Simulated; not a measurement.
**Geometry relaxation of HBr**

HBr, computed with RKS PBE0-D4/def2-TZVP.

Figures and captions count atoms from 1; the log counts them from 0 in places.

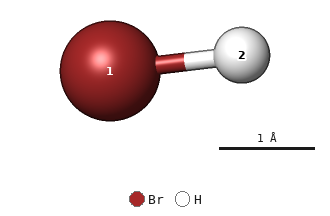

**Figure 1.** The structure as given in the input (ball-and-stick view, seen at a tilt; atoms are numbered from 1 in the order of the input). Bond lengths as drawn: Br–H 1.44 Å.

**Input**
```yaml
crystal:
  periodic: [false, false, false]
  atoms:
    - {symbol: Br, position_ang: [0.417050, 0.133450, -2.763492]}
    - {symbol: H, position_ang: [0.199028, 0.241630, -1.345915]}
basis:
  gaussian: {orbitals: def2-TZVP}
hamiltonian: {xc: pbe0, dispersion: d4}
relax: {f_tol: 0.005, max_steps: 200}
```

Machine: 4 threads of Arm Neoverse V1, 23 GiB of memory available, shared host.

Run as:
```bash
dft run in.yaml --threads 4 --pin off --events-out ev --progress --plain --max-ram 9574MiB
```

**Output**
```
Functional definition: PBE0
  name "PBE0"
  cite "Adamo & Barone, J. Chem. Phys. 110, 6158 (1999) doi:10.1063/1.478522"
  cite "Perdew, Burke & Ernzerhof, Phys. Rev. Lett. 77, 3865 (1996) doi:10.1103/PhysRevLett.77.3865"
  parent pbe
  parameter a = 0.25
  parameter kappa = 0.804
  parameter beta = 0.06672455060314922
  exchange = (1 - a)*pbe_x(kappa = kappa, mu = beta*pi^2/3) + a*exact_x
  correlation = pbe_c(beta = beta)
457 factors; their error is unknown
mean field evaluation 1: about -70054.0242 eV, gradient 6.5e0 eV
mean field evaluation 2: about -70054.0893 eV, gradient 3.7e0 eV
mean field evaluation 4: about -70054.1289 eV, gradient 6.9e-2 eV
mean field evaluation 8: about -70054.5688 eV, gradient 3.0e-3 eV
mean field -70054.56878389 eV, -2574.4579181159 hartree, gradient 2.6e-5 eV, S^2 0.000000; 0 other end points of the search recorded, 0 dependent functions left out
the calculation of the forces begins
reference -70054.56880119 eV, -2574.4579187514 hartree; 18, 18 occupied and 36, 36 virtual orbitals, 457 factors
relax step   1: F+E_penalty+E_count = -70054.57430909 eV  Δ(F+E_penalty+E_count) = +0.000e0 eV  max|allowed force component| = 4.363e-1 eV/Å  Δτ_max = 0.0000 Å  (23 SCF iters, accepted)
these checks for a lower state are left out or cut short: starts, cluster_reference, orbital_swaps, neighbouring_geometries, increment
457 factors; their error is unknown
mean field evaluation 16: about -70054.1321 eV, gradient 8.4e-4 eV
mean field -70054.57267637 eV, -2574.4580611619 hartree, gradient 9.2e-6 eV, S^2 0.000000; 0 other end points of the search recorded, 0 dependent functions left out
the calculation of the forces begins
reference -70054.57269365 eV, -2574.4580617969 hartree; 18, 18 occupied and 36, 36 virtual orbitals, 457 factors
relax step   2: F+E_penalty+E_count = -70054.57819664 eV  Δ(F+E_penalty+E_count) = -3.888e-3 eV  max|allowed force component| = 7.249e-2 eV/Å  Δτ_max = 0.0075 Å  (28 SCF iters, accepted)
these checks for a lower state are left out or cut short: starts, cluster_reference, orbital_swaps, neighbouring_geometries, increment
457 factors; their error is unknown
mean field -70054.57278215 eV, -2574.4580650491 hartree, gradient 9.1e-6 eV, S^2 0.000000; 0 other end points of the search recorded, 0 dependent functions left out
the calculation of the forces begins
reference -70054.57279943 eV, -2574.4580656840 hartree; 18, 18 occupied and 36, 36 virtual orbitals, 457 factors
relax step   3: F+E_penalty+E_count = -70054.57830146 eV  Δ(F+E_penalty+E_count) = -1.048e-4 eV  max|allowed force component| = 1.084e-3 eV/Å  Δτ_max = 0.0014 Å  (29 SCF iters, accepted)
457 factors; their error is unknown
mean field evaluation 32: about -70054.1322 eV, gradient 1.2e-4 eV
```

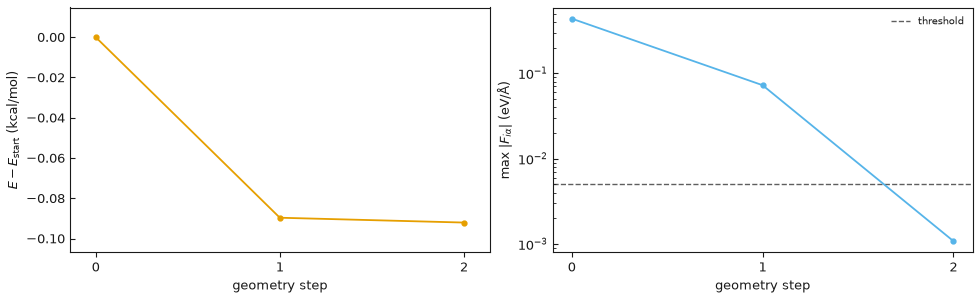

**Figure 2.** Progress of the relaxation, step by step (the first geometry is step 0 here and step 1 in the log). Over 2 geometry steps the energy falls by 0.09 kcal/mol. The largest force component goes from 0.44 to 0.0011 eV/Å. The largest moves after the best rigid fit, 0.009 Å, are those of Br1 and H2. By element the largest moves are H 0.009 Å, Br 0.009 Å. Among the contacts that change: Br1–H2 1.438 → 1.421 Å. (Atoms are counted from 1 in the order of the input.)

```
mean field -70054.57278215 eV, -2574.4580650491 hartree, gradient 9.1e-6 eV, S^2 0.000000; 1 other end points of the search recorded, 0 dependent functions left out
the calculation of the forces begins
reference -70054.57279943 eV, -2574.4580656840 hartree; 18, 18 occupied and 36, 36 virtual orbitals, 457 factors
Total energy: -70054.57831873 eV, -2574.4582685147 hartree
Atom 0 at     0.415700     0.134120    -2.754714 Å, force     0.000167    -0.000083    -0.001084 eV/Å
Atom 1 at     0.200378     0.240960    -1.354693 Å, force    -0.000167     0.000083     0.001084 eV/Å
Dipole moment:    -0.030064     0.014917     0.195474 e Å
```

**Trajectory as extended XYZ (Å, eV, eV/Å), 3 frames, from step=1 to step=3**
```
2
Properties=species:S:1:pos:R:3:forces:R:3 step=1 energy=-70054.57431
Br    0.4170    0.1335   -2.7635   -0.0671   0.0333   0.4363
H     0.1990    0.2416   -1.3459    0.0671  -0.0333  -0.4363
2
Properties=species:S:1:pos:R:3:forces:R:3 step=2 energy=-70054.57820
Br    0.4159    0.1340   -2.7561   -0.0111   0.0055   0.0725
H     0.2002    0.2411   -1.3533    0.0111  -0.0055  -0.0725
2
Properties=species:S:1:pos:R:3:forces:R:3 step=3 energy=-70054.57830
Br    0.4157    0.1341   -2.7547    0.0002  -0.0001  -0.0011
H     0.2004    0.2410   -1.3547   -0.0002   0.0001   0.0011
```

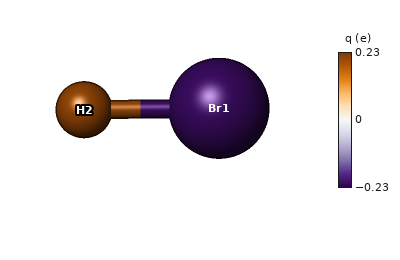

**Figure 3.** Mulliken charges, as the colour of each atom (ball-and-stick view, seen at an oblique angle; atoms are numbered from 1 in the order of the input; Mulliken charges depend strongly on the basis). By element: Br −0.22 and H +0.22 e.

**Summary**

- outcome: converged
- total energy: −70054.5783 eV
- mean-field energy: −70054.5728 eV
- dispersion energy: −0.0055 eV
- SCF solution under orbital rotations: stable
- largest force (length of the vector) at the end: 0.001 eV/Å
- dipole moment: 0.95 D
- wall time: 0.9 s (CPU time 2.8 s)
- peak memory: 0.4 GiB
